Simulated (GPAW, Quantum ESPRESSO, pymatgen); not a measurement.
# PbSe (Clausthalite): relaxed cells against the measured structure, part 2 of 2

A determination of PbSe (Clausthalite) (doi:10.1107/S0108270187091509, 1987; from the Crystallography Open Database) has the symmetry Fm-3m by its coordinates and, in the standard setting, a = 6.1213 Å, at 298 K. Of 1 other database entry left by a screen for date, conditions and known doubts (one for each paper, copies merged, outliers from papers on other subjects dropped), 1 agrees within 0.3 % on the edges; its volume differs by +0.1 %. An edge of 6.124 Å at 300 K is reported in pmc:6486597. The calculations give a static lattice, without the thermal and zero-point expansion that the measured cell holds, so a cell somewhat smaller than measured can be the better one. How near does each level of theory come, and at what cost?

Plane-wave DFT relaxations.

So far, conv a (Å): step 2 (PBE, the base run (Quantum ESPRESSO, GBRV 1.5 ultrasoft)) 6.21; step 3 (PBEsol) 6.10; step 4 (LDA) 6.03; step 5 (vdW-DF-cx) 6.12.

## Step 6: rev-vdW-DF2

Level of this step: DFT, rev-vdW-DF2, plane waves, GBRV 1.5 ultrasoft potentials, scalar-relativistic, no spin, cell and ions relaxed at zero pressure, no thermal or zero-point expansion (Quantum ESPRESSO).

rev-vdW-DF2 pairs the second vdW-DF kernel with a softer exchange; it runs on the PBE potentials.

Contents of pw.in:

```
&control
  calculation = 'vc-relax'
  pseudo_dir = './'
  outdir = './tmp'
  disk_io = 'none'
  tstress = .true.
  tprnfor = .true.
  forc_conv_thr = 3.89e-04
  etot_conv_thr = 1.0e-4
  nstep = 60
/
&system
  ibrav = 0
  nat = 2
  ntyp = 2
  ecutwfc = 40
  ecutrho = 240
  occupations = 'smearing'
  smearing = 'fd'
  degauss = 0.00367
  input_dft = 'vdw-df2-b86r'
/
&electrons
  conv_thr = 1.0e-08
  mixing_beta = 0.4
  electron_maxstep = 120
/
&ions
/
&cell
  press_conv_thr = 0.15
/
ATOMIC_SPECIES
  Pb 207.200 pb_pbe_v1.uspp.F.UPF
  Se 78.971 se_pbe_v1.uspp.F.UPF
CELL_PARAMETERS angstrom
  0.00000000 3.06065000 3.06065000
  3.06065000 0.00000000 3.06065000
  3.06065000 3.06065000 0.00000000
ATOMIC_POSITIONS crystal
  Pb 0.00000000 0.00000000 0.00000000
  Se 0.50000000 0.50000000 0.50000000
K_POINTS automatic
  8 8 8 0 0 0
```

Command:

```
$ OMP_NUM_THREADS=1 mpirun -n 4 pw.x -nk 4 -in pw.in > pw.x.log
```

The program printed:

```text
[banner, memory and clock lines left out]
Program PWSCF v.7.5 starts

          URL

     IMPORTANT: XC functional enforced from input :
     Exchange-correlation= VDW-DF2-B86R
                           (   1   4  26   0   2   0   0)
     Any further DFT definition will be discarded
     Please, verify this is what you really want

     Message from routine setup:
     using ibrav=0 with symmetry is DISCOURAGED, use correct ibrav instead

[...]
-0.00000000  -0.00000000  -0.00000012           -0.00       -0.00       -0.02

     Message from routine punch:
     Nothing written, as per user request (disk_io='none')

     [... timings left out ...]
Note: The following floating-point exceptions are signalling: IEEE_UNDERFLOW_FLAG
Note: The following floating-point exceptions are signalling: IEEE_UNDERFLOW_FLAG
Note: The following floating-point exceptions are signalling: IEEE_UNDERFLOW_FLAG
Note: The following floating-point exceptions are signalling: IEEE_UNDERFLOW_FLAG
[key lines of the parts left out:]
!    total energy              =    -207.57994770 Ry
the Fermi energy is     7.8641 ev
convergence has been achieved in  10 iterations
```

Run time: 90 s. Hardware: 4 MPI ranks of Arm Neoverse N1, shared host; peak memory 0.52 GiB.

Conventional cell: a = 6.1679 Å (+0.76 %); volume 29.330 Å³ an atom.

rev-vdW-DF2: volume error +2.3 %, against +4.5 % for PBE; the edges move by 0.72 % at most.

## Step 7: PBE (GPAW)

PBE is run once more in GPAW, as an independent check.

An ASE script drives it: GPAW 26.7.0, plane waves to 700 eV, k-mesh 8×8×8, Fermi–Dirac 0.05 eV, symmetry fixed, BFGS on atoms and cell to 0.01 eV/Å.

Command:

```
$ OMP_NUM_THREADS=1 mpirun -n 4 gpaw python run.py > run.log
```

The program printed:

```text
Step     Time          Energy          fmax
BFGS:    0 --:--:--       -8.399901        0.395593
BFGS:    1 --:--:--       -8.405933        0.314675
BFGS:    2 --:--:--       -8.416694        0.014222
BFGS:    3 --:--:--       -8.416721        0.000593
converged: True
cell: [ 4.3909  4.3909  4.3909 60.     60.     60.    ]
pressure (GPa): 0.003
```

Conventional cell: a = 6.2097 Å (+1.44 %); volume 29.931 Å³ an atom.

PBE (GPAW): volume error +4.4 %, against +4.5 % for PBE; the edges move by 0.05 % at most.

## Step 8: PBE-D3(BJ)

A dispersion term is added to PBE, to see how much it pulls the cell in.

Changes to pw.in since step 6:

```diff
@@ -20,3 +20,5 @@
   degauss = 0.00367
-  input_dft = 'vdw-df2-b86r'
+  vdw_corr = 'dft-d3'
+  dftd3_version = 4
+  dftd3_threebody = .false.
 /
```

Command:

```
$ OMP_NUM_THREADS=1 mpirun -n 4 pw.x -nk 4 -in pw.in > pw.x.log
```

The program printed:

```text
[banner, memory and clock lines left out]
Program PWSCF v.7.5 starts

          URL

     Message from routine setup:
     using ibrav=0 with symmetry is DISCOURAGED, use correct ibrav instead

     G-vector sticks info

     bravais-lattice index     =            0
     lattice parameter (alat)  =       8.1795  a.u.
     unit-cell volume          =     386.9614 (a.u.)^3
     number of atoms/cell      =            2
[...]
Computing stress (Cartesian axis) and pressure

     negative rho (up, down):  1.510E-02 0.000E+00
          total   stress  (Ry/bohr**3)                   (kbar)     P=       -0.06
[...]
-0.00000000  -0.00000040  -0.00000000           -0.00       -0.06       -0.00
  -0.00000000  -0.00000000  -0.00000040           -0.00       -0.00       -0.06

     Message from routine punch:
     Nothing written, as per user request (disk_io='none')

     [... timings left out ...]
[key lines of the parts left out:]
!    total energy              =    -207.89547658 Ry
the Fermi energy is     8.2852 ev
convergence has been achieved in   9 iterations
```

The job ended after 32 s (4 MPI ranks; peak memory 0.35 GiB; 2.1 min of CPU time).

Conventional cell: a = 6.1287 Å (+0.12 %); volume 28.775 Å³ an atom.

PBE-D3(BJ): volume error +0.4 %, against +4.5 % for PBE; the edges move by 1.35 % at most.

## Step 9: All runs together

| run | Δa (%) | ΔV (%) | wall time |
| --- | --- | --- | --- |
| PBE | +1.49 | +4.5 | 43 s |
| PBEsol | -0.41 | -1.2 | 36 s |
| LDA | -1.43 | -4.2 | 38 s |
| vdW-DF-cx | -0.10 | -0.3 | 78 s |
| rev-vdW-DF2 | +0.76 | +2.3 | 90 s |
| PBE (GPAW) | +1.44 | +4.4 | – |
| PBE-D3(BJ) | +0.12 | +0.4 | 32 s |

Quantum ESPRESSO times are on 4 MPI ranks of Arm Neoverse N1, shared host.

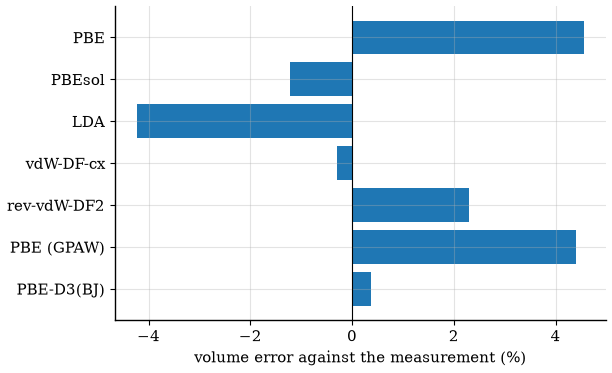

Volume error of each run; bars to the left are cells smaller than measured.

## Step 10: Summary of results

| Item | Value |
| --- | --- |
| measured volume | 28.671 Å³ an atom |
| range over the levels shown, base settings | -4.2 to +4.5 % |
| a, vdW-DF-cx | 6.1153 Å (measured 6.1213 Å) |

Among the levels shown here at base settings, second runs of a level in another program or with other potentials apart, nearest the measured volume is vdW-DF-cx (-0.3 %) and furthest PBE (+4.5 %). Thermal and zero-point motion add to the measured volume, from a few tenths of a percent in stiff or open networks to a few percent in soft salts, soft metals and crystals of the lightest elements, and a static lattice lacks it, so the fair target lies somewhat below the measured value, by an amount that wasn't calculated. The order among levels that lie close together is therefore not settled, and convergence was looked at for the base level at most. LDA and PBE bracket the measured volume, as they mostly do. Dispersion changes the volume by -4.2 points in PBE-D3(BJ). PBE (GPAW) lands -0.2 points from the PBE run in Quantum ESPRESSO; its own cutoff and mesh weren't tested. No run shown here has spin-orbit coupling, which can matter for elements this heavy. Among the Quantum ESPRESSO levels shown, wall times run from 32 s (PBE-D3(BJ)) to 90 s (rev-vdW-DF2); they depend on the number of relaxation steps and on a shared host as well as on the functional. The series held 11 more runs that this account leaves out, of which 2 used unsound settings on purpose. Further levels at base settings are among them, so «nearest», «furthest» and the ranges hold for the levels shown alone.

[Logs are printed without paths, hosts, clocks, repeated set-up lines and the standing remarks that a program may print on its own settings, such as how far it seeks lower states.]

[Hosts, paths, dates, database ids (printed as entryN), source tags and the programs' standing remarks are cut or masked in the printed files.]

[Quantum ESPRESSO's closing line is left out.]
